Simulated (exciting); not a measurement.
# X-ray absorption near the potassium K edge of KAsF₆, electron and core hole interacting

KAsF₆ (space group R3̄m, No. 166); a = 7.352 Å and c = 7.235 Å. The absorbing K atom has 12 F at 2.81 to 2.90 Å as nearest neighbours. The all-electron program exciting solved the Bethe–Salpeter equation for the potassium K edge on LDA bands, with 43 empty bands on 3 × 3 × 3 k-points and a Lorentzian half width of 0.45 eV. One curve leaves out the interaction between the excited electron and the core hole.

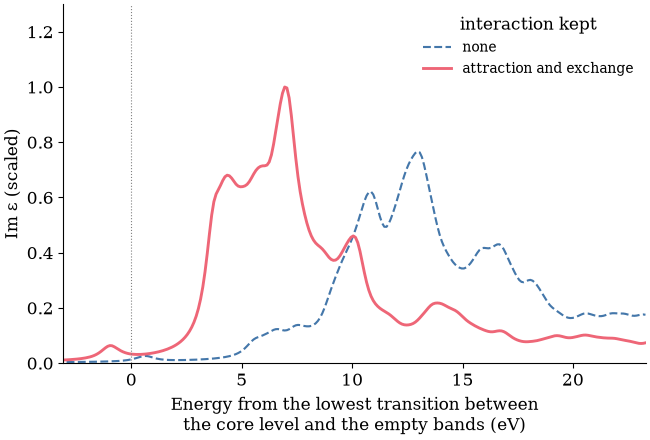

In the range drawn the curve without any interaction is highest at 13.0 eV, the one with the full interaction at 7.0 eV. Of the absorption drawn, the part below 3 eV rises from 1 to 5 %. The small maximum at −0.9 eV lies under the onset: there the electron is bound to the core hole. On 27 k-points such energies aren't converged. Fine structure above the first lines is partly a ripple of the mesh.

Values given without a source come from calculations.

Measured cost of this study's runs, whether or not they are used above (exciting, LDA, LAPW, KAsF6, 8 atoms, k-mesh 3×3×3), on shared hosts:

| run | empty bands | hardware | runs | wall time |
| --- | --- | --- | --- | --- |
| SCF | – | 4 MPI ranks of Arm Neoverse V2 | 2 | 4.9 to 5.5 min each |
| core-level BSE | 43 | 4 MPI ranks of Arm Neoverse V2 | 1 | 27 min |
| independent-particle core spectrum, from stored matrix elements | 43 | 4 threads of Arm Neoverse V2 | 1 | 3 s |

Each time is that of one step. Some steps read the files of earlier runs, which need not all be listed here.
